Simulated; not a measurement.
**Geometry relaxation of Sn8SO15 (part 1 of 3)**

The run: geometry relaxation of Sn8SO15 (defect cell, 24 atoms in the cell). Method and program: DFT PBE, scalar-relativistic, plane waves, PAW, no spin polarisation.

The structure derives from a Materials Project entry. It belongs to a series of runs on one base structure; here: S_O, charge +0, atoms relaxed at the host's cell.

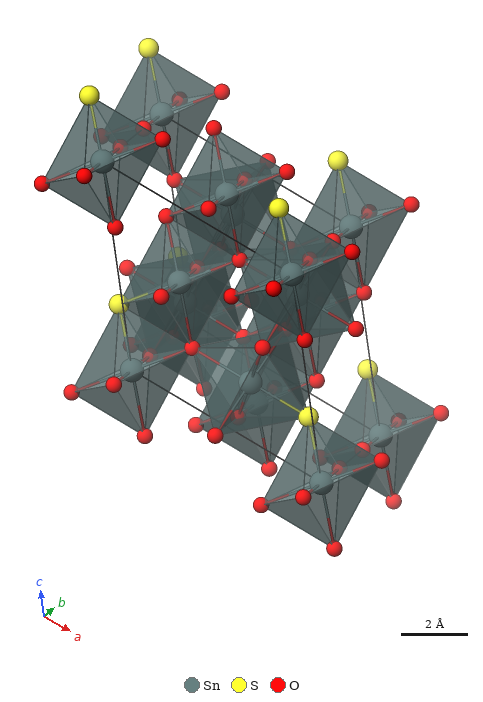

**Figure 1.** The starting structure (polyhedral view of the cell of the calculation, seen slightly off an axis; polyhedra are completed across the faces of the cell).

**The input**
```yaml
crystal:
  lattice:
    - [-4.8271903401, 4.8271903401, 0.0]
    - [-4.8271903401, -4.8271903401, 0.0]
    - [4.8271903401, 0.0, 6.4763045079]
  atoms:
    - { symbol: Sn, position: [0.625, 0.125, 0.25] }
    - { symbol: Sn, position: [0.875, 0.375, 0.75] }
    - { symbol: Sn, position: [0.125, 0.625, 0.25] }
    - { symbol: Sn, position: [0.375, 0.875, 0.75] }
    - { symbol: Sn, position: [0.0, 1.0, 0.0] }
    - { symbol: Sn, position: [0.25, 0.25, 0.5] }
    - { symbol: Sn, position: [0.5, 0.5, 0.0] }
    - { symbol: Sn, position: [0.75, 0.75, 0.5] }
    - { symbol: S, position: [0.9315765235, 0.125, 0.25] }
    - { symbol: O, position: [0.1815765235, 0.375, 0.75] }
    - { symbol: O, position: [0.4315765235, 0.625, 0.25] }
    - { symbol: O, position: [0.6815765235, 0.875, 0.75] }
    - { symbol: O, position: [0.3184234765, 0.125, 0.25] }
    - { symbol: O, position: [0.5684234765, 0.375, 0.75] }
    - { symbol: O, position: [0.8184234765, 0.625, 0.25] }
    - { symbol: O, position: [0.0684234765, 0.875, 0.75] }
    - { symbol: O, position: [0.5, 0.1934234765, 0.0] }
    - { symbol: O, position: [0.75, 0.4434234765, 0.5] }
    - { symbol: O, position: [0.0, 0.6934234765, 0.0] }
    - { symbol: O, position: [0.25, 0.9434234765, 0.5] }
    - { symbol: O, position: [0.5, 0.8065765235, 0.0] }
    - { symbol: O, position: [0.75, 0.0565765235, 0.5] }
    - { symbol: O, position: [0.0, 0.3065765235, 0.0] }
    - { symbol: O, position: [0.25, 0.5565765235, 0.5] }
  host:
    lattice:
      - [4.8271903401, 0.0, 0.0]
      - [0.0, 4.8271903401, 0.0]
      - [0.0, 0.0, 3.238152254]
    atoms:
      - { symbol: Sn, position: [0.5, 0.5, 0.5] }
      - { symbol: Sn, position: [0.0, 0.0, 0.0] }
      - { symbol: O, position: [0.1934234765, 0.8065765235, 0.5] }
      - { symbol: O, position: [0.8065765235, 0.1934234765, 0.5] }
      - { symbol: O, position: [0.3065765235, 0.3065765235, 0.0] }
      - { symbol: O, position: [0.6934234765, 0.6934234765, 0.0] }
basis:
  ecutwfc: 420
  xc_grid: 2
kpoints:
  mp_grid: { grid: [3, 3, 3], shift: [0.0, 0.0, 0.0] }
hamiltonian:
  xc: pbe
scf:
  occupations: { method: gaussian, width: 0.02 }
output:
  forces: true
  stress: false
  eigenvalues: true
  charged_corrections: { defect_position: [0.93157652, 0.125, 0.25] }
relax:
  adjacent_minimum: "off"
  f_tol: 0.03
  max_steps: 40
```

Run as:
```bash
dft run input.yaml --threads 8 --pin off --max-ram 16384MiB --backend cpu --events-out ev --progress --plain --runs-dir out
```

**Output**
```
Engine: dft, aarch64-unknown-linux-gnu
Pseudopotentials: kind: paw
Pseudopotential: Sn, paw, valence charge 14, recommended cutoff 420 eV (normal), Sn.paw
Pseudopotential: S, paw, valence charge 6, recommended cutoff 420 eV (normal), S.paw
Pseudopotential: O, paw, valence charge 6, recommended cutoff 420 eV (normal), O.paw
Functional definition: PBE
  parameter kappa = 0.804
  parameter beta = 0.06672455060314922
  exchange = pbe_x(kappa = kappa, mu = beta*pi^2/3)
  correlation = pbe_c(beta = beta)
Crystal: 24 atoms, lattice volume = 301.819 Å³
Basis set: ecut = 420 eV, 5921 PW (Γ), exchange–correlation on 96×96×108 points (8 copies of the dense FFT grid, shifted against one another)
Bands: 128, of which v1, the nominal top of the filled ones, is band 104 counted from 1 (103 counted from 0)
Symmetry: 4 space group operations
Space group: Imm2 (ITA 44), of the structure as read, at distance tolerance 6.7e-5 Å
k-points: 8 of 27 (time reversal used)
Non-local potential: Sn, projectors of the file, l = 0: 2, l = 1: 2, l = 2: 2, l = 3: 2
Non-local potential: S, projectors of the file, l = 0: 2, l = 1: 2, l = 2: 2
Non-local potential: O, projectors of the file, l = 0: 2, l = 1: 2, l = 2: 1
PAW form: soft (Blöchl's): semilocal exchange-correlation on the pseudo side does not see the compensation charge
PAW one-centre angular grid: Sn, 590 points (default); XC on 64 Gauss nodes
PAW one-centre angular grid: S, 110 points (default); XC on 64 Gauss nodes
PAW one-centre angular grid: O, 110 points (default); XC on 64 Gauss nodes
Initial density: superposition of atomic densities (neutral atoms: chi_scale 0, normalization atom), corrected by the library's trained network
Initial wavefunctions: pseudopotential atomic-orbital guess
Functional: x = pbe(κ = 0.804, μ = 0.2195149727645171), c = pbe(β = 0.06672455060314922)
SCF iter   1: F=—  HF=-57602.197138 eV  |F-HF|=—  |Δ(HF+E_count)|=         —  Δρ=2.32e-3  dr2=1.98e-2  ethr=1.77e-3  ⟨swp⟩=6.5  Hψ=4320  notcnv=0  defer=60
preconditioner: auto → Resta (q_TF=auto, 2.564 Å⁻¹)  ε∞=3.6  [insulator: Δε(μ)=0.914 eV  Ē_g=19.133 eV  σ=0.020 eV  W_gap=1.00  n_scr=84 (ndim 8)  ℏωp=30.8 eV  f_vac=0.029  D(μ)=0.00/eV (n_scr^D=0)  ε∞_Penn≈3.6]
SCF iter   2: F=—  HF=-57602.194768 eV  |F-HF|=—  |Δ(HF+E_count)|=   2.37e-3  Δρ=1.14e-3  dr2=2.74e-3  ethr=9.53e-6  ⟨swp⟩=2.9  Hψ=2134  notcnv=0  defer=133
SCF iter   3: F=—  HF=-57602.194970 eV  |F-HF|=—  |Δ(HF+E_count)|=   2.02e-4  Δρ=5.45e-4  dr2=8.50e-4  ethr=1.32e-6  ⟨swp⟩=2.0  Hψ=1317  notcnv=0  defer=133
SCF iter   4: F=—  HF=-57602.195077 eV  |F-HF|=—  |Δ(HF+E_count)|=   1.07e-4  Δρ=1.94e-4  dr2=9.73e-5  ethr=4.09e-7  ⟨swp⟩=2.0  Hψ=1332  notcnv=0  defer=133
iter 5 did not close the SCF: its close was put off for the readings that it lacked (scf_convergence_deferred on its scf_iter line)
SCF iter   5: F=-57602.195088 eV  HF=-57602.195083 eV  |F-HF|=4.63e-6  |Δ(HF+E_count)|=   5.61e-6  Δρ=5.97e-5  dr2=7.15e-6  ethr=4.68e-8  ⟨swp⟩=2.0  Hψ=1332  notcnv=0  defer=133
SCF iter   6: F=-57602.195088 eV  HF=-57602.195089 eV  |F-HF|=1.02e-6  |Δ(HF+E_count)|=   5.94e-6  Δρ=3.14e-5  dr2=2.47e-6  ethr=3.44e-9  ⟨swp⟩=12.5  Hψ=5797  notcnv=0
SCF 1 converged in 6 iterations: F = -57602.195088 eV  dr2 = 2.47e-6
  greatest PAW one-centre occupation: 0.996 electrons in one spin orbital (limit 2), on the Sn atom at site 1 (counted from 0), in its partial waves of l = 2
relax step   1: F+E_penalty+E_count = -57602.19508784 eV  Δ(F+E_penalty+E_count) = +0.000e0 eV  max|allowed force component| = 6.295e0 eV/Å  Δτ_max = 0.0000 Å  (6 SCF iters, dr2 threshold 2.25e-5 eV, accepted)
Initial density: handed on by an earlier stage of this run
Initial wavefunctions: those handed on with the density
iter 1 solved again at ethr=3.01e-4 eV; its pass at ethr=3.10e-3 eV (dr2=6.25e-1 eV) is discarded
SCF iter   1: F=—  HF=-57604.745331 eV  |F-HF|=—  |Δ(HF+E_count)|=         —  Δρ=2.01e-2  dr2=6.31e-1  ethr=3.01e-4  ⟨swp⟩=1.6  Hψ=4072  notcnv=0  defer=134
preconditioner: auto → Resta (q_TF=auto, 2.564 Å⁻¹)  ε∞=3.6  [insulator: Δε(μ)=0.422 eV  Ē_g=19.224 eV  σ=0.020 eV  W_gap=1.00  n_scr=84 (ndim 8)  ℏωp=30.8 eV  f_vac=0.025  D(μ)=0.00/eV (n_scr^D=0)  ε∞_Penn≈3.6]
SCF iter   2: F=—  HF=-57604.512295 eV  |F-HF|=—  |Δ(HF+E_count)|=   2.33e-1  Δρ=8.42e-3  dr2=1.00e-1  ethr=3.01e-4  ⟨swp⟩=2.6  Hψ=1772  notcnv=0  defer=134
SCF iter   3: F=—  HF=-57604.484685 eV  |F-HF|=—  |Δ(HF+E_count)|=   2.76e-2  Δρ=2.18e-3  dr2=1.13e-2  ethr=4.81e-5  ⟨swp⟩=3.0  Hψ=1857  notcnv=0  defer=140
SCF iter   4: F=—  HF=-57604.485222 eV  |F-HF|=—  |Δ(HF+E_count)|=   5.37e-4  Δρ=1.50e-3  dr2=6.33e-3  ethr=5.46e-6  ⟨swp⟩=2.0  Hψ=1560  notcnv=0  defer=141
SCF iter   5: F=—  HF=-57604.484086 eV  |F-HF|=—  |Δ(HF+E_count)|=   1.14e-3  Δρ=2.76e-4  dr2=2.55e-4  ethr=3.04e-6  ⟨swp⟩=2.0  Hψ=1384  notcnv=0  defer=141
SCF iter   6: F=—  HF=-57604.484137 eV  |F-HF|=—  |Δ(HF+E_count)|=   5.04e-5  Δρ=1.52e-4  dr2=5.99e-5  ethr=4.81e-8  ⟨swp⟩=12.5  Hψ=5720  notcnv=0
SCF iter   7: F=-57604.484136 eV  HF=-57604.484134 eV  |F-HF|=1.44e-6  |Δ(HF+E_count)|=   2.30e-6  Δρ=5.19e-5  dr2=7.69e-6  ethr=2.88e-8  ⟨swp⟩=6.6  Hψ=3625  notcnv=0
SCF 2 converged in 7 iterations: F = -57604.484136 eV  dr2 = 7.69e-6
  greatest PAW one-centre occupation: 0.996 electrons in one spin orbital (limit 2), on the Sn atom at site 6 (counted from 0), in its partial waves of l = 2
relax step   2: F+E_penalty+E_count = -57604.48413589 eV  Δ(F+E_penalty+E_count) = -2.289e0 eV  max|allowed force component| = 8.011e-1 eV/Å  Δτ_max = 0.1948 Å  (7 SCF iters, dr2 threshold 1.00e-4 eV, accepted)
SCF iter   1: F=—  HF=-57604.647763 eV  |F-HF|=—  |Δ(HF+E_count)|=         —  Δρ=1.30e-2  dr2=1.72e-1  ethr=2.60e-3  ⟨swp⟩=4.0  Hψ=2172  notcnv=0  defer=130
preconditioner: auto → Resta (q_TF=auto, 2.564 Å⁻¹)  ε∞=3.6  [insulator: Δε(μ)=0.492 eV  Ē_g=19.181 eV  σ=0.020 eV  W_gap=1.00  n_scr=84 (ndim 8)  ℏωp=30.8 eV  f_vac=0.025  D(μ)=0.00/eV (n_scr^D=0)  ε∞_Penn≈3.6]
SCF iter   2: F=—  HF=-57604.620254 eV  |F-HF|=—  |Δ(HF+E_count)|=   2.75e-2  Δρ=6.44e-3  dr2=4.01e-2  ethr=8.26e-5  ⟨swp⟩=2.9  Hψ=1958  notcnv=0  defer=140
SCF iter   3: F=—  HF=-57604.618503 eV  |F-HF|=—  |Δ(HF+E_count)|=   1.75e-3  Δρ=1.82e-3  dr2=8.10e-3  ethr=1.93e-5  ⟨swp⟩=2.1  Hψ=1702  notcnv=0  defer=140
SCF iter   4: F=—  HF=-57604.617230 eV  |F-HF|=—  |Δ(HF+E_count)|=   1.27e-3  Δρ=4.94e-4  dr2=6.60e-4  ethr=3.89e-6  ⟨swp⟩=2.0  Hψ=1417  notcnv=0  defer=140
SCF iter   5: F=—  HF=-57604.617234 eV  |F-HF|=—  |Δ(HF+E_count)|=   4.07e-6  Δρ=1.26e-4  dr2=4.38e-5  ethr=3.17e-7  ⟨swp⟩=2.0  Hψ=1264  notcnv=0  defer=140
SCF iter   6: F=-57604.617246 eV  HF=-57604.617253 eV  |F-HF|=6.58e-6  |Δ(HF+E_count)|=   1.93e-5  Δρ=7.27e-5  dr2=1.23e-5  ethr=1.93e-8  ⟨swp⟩=14.8  Hψ=4928  notcnv=0
SCF 3 converged in 6 iterations: F = -57604.617246 eV  dr2 = 1.23e-5
  greatest PAW one-centre occupation: 0.996 electrons in one spin orbital (limit 2), on the Sn atom at site 3 (counted from 0), in its partial waves of l = 2
relax step   3: F+E_penalty+E_count = -57604.61724631 eV  Δ(F+E_penalty+E_count) = -1.331e-1 eV  max|allowed force component| = 6.438e-1 eV/Å  Δτ_max = 0.1119 Å  (6 SCF iters, dr2 threshold 4.01e-5 eV, accepted)
SCF iter   1: F=—  HF=-57604.750013 eV  |F-HF|=—  |Δ(HF+E_count)|=         —  Δρ=6.13e-3  dr2=5.55e-2  ethr=1.70e-4  ⟨swp⟩=5.0  Hψ=2540  notcnv=0  defer=141
preconditioner: auto → Resta (q_TF=auto, 2.564 Å⁻¹)  ε∞=3.6  [insulator: Δε(μ)=0.460 eV  Ē_g=19.176 eV  σ=0.020 eV  W_gap=1.00  n_scr=84 (ndim 8)  ℏωp=30.8 eV  f_vac=0.025  D(μ)=0.00/eV (n_scr^D=0)  ε∞_Penn≈3.6]
SCF iter   2: F=—  HF=-57604.734988 eV  |F-HF|=—  |Δ(HF+E_count)|=   1.50e-2  Δρ=2.88e-3  dr2=1.12e-2  ethr=2.67e-5  ⟨swp⟩=2.0  Hψ=2067  notcnv=0  defer=141
SCF iter   3: F=—  HF=-57604.733134 eV  |F-HF|=—  |Δ(HF+E_count)|=   1.85e-3  Δρ=1.01e-3  dr2=2.33e-3  ethr=5.37e-6  ⟨swp⟩=2.0  Hψ=1766  notcnv=0  defer=141
SCF iter   4: F=—  HF=-57604.732833 eV  |F-HF|=—  |Δ(HF+E_count)|=   3.01e-4  Δρ=3.03e-4  dr2=2.77e-4  ethr=1.12e-6  ⟨swp⟩=2.0  Hψ=1390  notcnv=0  defer=141
SCF iter   5: F=—  HF=-57604.732825 eV  |F-HF|=—  |Δ(HF+E_count)|=   8.28e-6  Δρ=8.32e-5  dr2=2.61e-5  ethr=1.33e-7  ⟨swp⟩=2.0  Hψ=1238  notcnv=0  defer=141
SCF iter   6: F=-57604.732825 eV  HF=-57604.732830 eV  |F-HF|=5.50e-6  |Δ(HF+E_count)|=   5.23e-6  Δρ=5.91e-5  dr2=8.99e-6  ethr=1.25e-8  ⟨swp⟩=13.6  Hψ=4771  notcnv=0
SCF 4 converged in 6 iterations: F = -57604.732825 eV  dr2 = 8.99e-6
relax step   4: F+E_penalty+E_count = -57604.73282451 eV  Δ(F+E_penalty+E_count) = -1.156e-1 eV  max|allowed force component| = 1.656e-1 eV/Å  Δτ_max = 0.0545 Å  (6 SCF iters, dr2 threshold 2.59e-5 eV, accepted)
SCF iter   1: F=—  HF=-57604.745037 eV  |F-HF|=—  |Δ(HF+E_count)|=         —  Δρ=2.38e-3  dr2=6.60e-3  ethr=3.66e-5  ⟨swp⟩=3.0  Hψ=2172  notcnv=0  defer=141
preconditioner: auto → Resta (q_TF=auto, 2.564 Å⁻¹)  ε∞=3.6  [insulator: Δε(μ)=0.404 eV  Ē_g=19.169 eV  σ=0.020 eV  W_gap=1.00  n_scr=84 (ndim 8)  ℏωp=30.8 eV  f_vac=0.025  D(μ)=0.00/eV (n_scr^D=0)  ε∞_Penn≈3.6]
SCF iter   2: F=—  HF=-57604.743397 eV  |F-HF|=—  |Δ(HF+E_count)|=   1.64e-3  Δρ=1.14e-3  dr2=1.45e-3  ethr=3.17e-6  ⟨swp⟩=2.0  Hψ=1475  notcnv=0  defer=141
SCF iter   3: F=—  HF=-57604.743159 eV  |F-HF|=—  |Δ(HF+E_count)|=   2.38e-4  Δρ=3.22e-4  dr2=2.31e-4  ethr=6.97e-7  ⟨swp⟩=2.0  Hψ=1685  notcnv=0  defer=141
SCF iter   4: F=—  HF=-57604.743138 eV  |F-HF|=—  |Δ(HF+E_count)|=   2.04e-5  Δρ=1.28e-4  dr2=4.38e-5  ethr=1.11e-7  ⟨swp⟩=2.0  Hψ=1377  notcnv=0  defer=141
SCF iter   5: F=—  HF=-57604.743135 eV  |F-HF|=—  |Δ(HF+E_count)|=   3.15e-6  Δρ=3.71e-5  dr2=3.88e-6  ethr=2.11e-8  ⟨swp⟩=2.0  Hψ=1325  notcnv=0  defer=141
SCF iter   6: F=-57604.743135 eV  HF=-57604.743136 eV  |F-HF|=1.73e-7  |Δ(HF+E_count)|=   5.04e-7  Δρ=1.56e-5  dr2=6.09e-7  ethr=8.72e-10  ⟨swp⟩=13.8  Hψ=5066  notcnv=0
SCF 5 converged in 6 iterations: F = -57604.743135 eV  dr2 = 6.09e-7
  greatest PAW one-centre occupation: 0.996 electrons in one spin orbital (limit 2), on the Sn atom at site 7 (counted from 0), in its partial waves of l = 2
relax step   5: F+E_penalty+E_count = -57604.74313537 eV  Δ(F+E_penalty+E_count) = -1.031e-2 eV  max|allowed force component| = 5.572e-2 eV/Å  Δτ_max = 0.0153 Å  (6 SCF iters, dr2 threshold 1.81e-6 eV, accepted)
SCF iter   1: F=—  HF=-57604.743592 eV  |F-HF|=—  |Δ(HF+E_count)|=         —  Δρ=3.84e-4  dr2=1.80e-4  ethr=7.36e-7  ⟨swp⟩=2.1  Hψ=2157  notcnv=0  defer=141
preconditioner: auto → Resta (q_TF=auto, 2.564 Å⁻¹)  ε∞=3.6  [insulator: Δε(μ)=0.402 eV  Ē_g=19.168 eV  σ=0.020 eV  W_gap=1.00  n_scr=84 (ndim 8)  ℏωp=30.8 eV  f_vac=0.025  D(μ)=0.00/eV (n_scr^D=0)  ε∞_Penn≈3.6]
SCF iter   2: F=—  HF=-57604.743539 eV  |F-HF|=—  |Δ(HF+E_count)|=   5.35e-5  Δρ=1.75e-4  dr2=3.79e-5  ethr=8.67e-8  ⟨swp⟩=2.0  Hψ=1458  notcnv=0  defer=141
SCF iter   3: F=—  HF=-57604.743446 eV  |F-HF|=—  |Δ(HF+E_count)|=   9.25e-5  Δρ=4.29e-5  dr2=3.91e-6  ethr=1.82e-8  ⟨swp⟩=2.0  Hψ=1713  notcnv=0  defer=141
SCF iter   4: F=—  HF=-57604.743446 eV  |F-HF|=—  |Δ(HF+E_count)|=   2.34e-8  Δρ=2.30e-5  dr2=1.57e-6  ethr=1.88e-9  ⟨swp⟩=2.0  Hψ=1715  notcnv=0  defer=141
SCF iter   5: F=-57604.743446 eV  HF=-57604.743446 eV  |F-HF|=5.85e-9  |Δ(HF+E_count)|=   2.46e-7  Δρ=5.17e-6  dr2=7.92e-8  ethr=4.81e-11  ⟨swp⟩=10.9  Hψ=5327  notcnv=0
SCF 6 converged in 5 iterations: F = -57604.743446 eV  dr2 = 7.92e-8
relax step   6: F+E_penalty+E_count = -57604.74344618 eV  Δ(F+E_penalty+E_count) = -3.108e-4 eV  max|allowed force component| = 8.520e-3 eV/Å  Δτ_max = 0.0027 Å  (5 SCF iters, accepted)
```

Timing: the PBE relaxation behind this (24 atoms in its input) took 32 s of wall time on 8 threads of Arm Neoverse V2, with a peak memory of 1.6 GiB. The machine was shared, and the program was a development build.
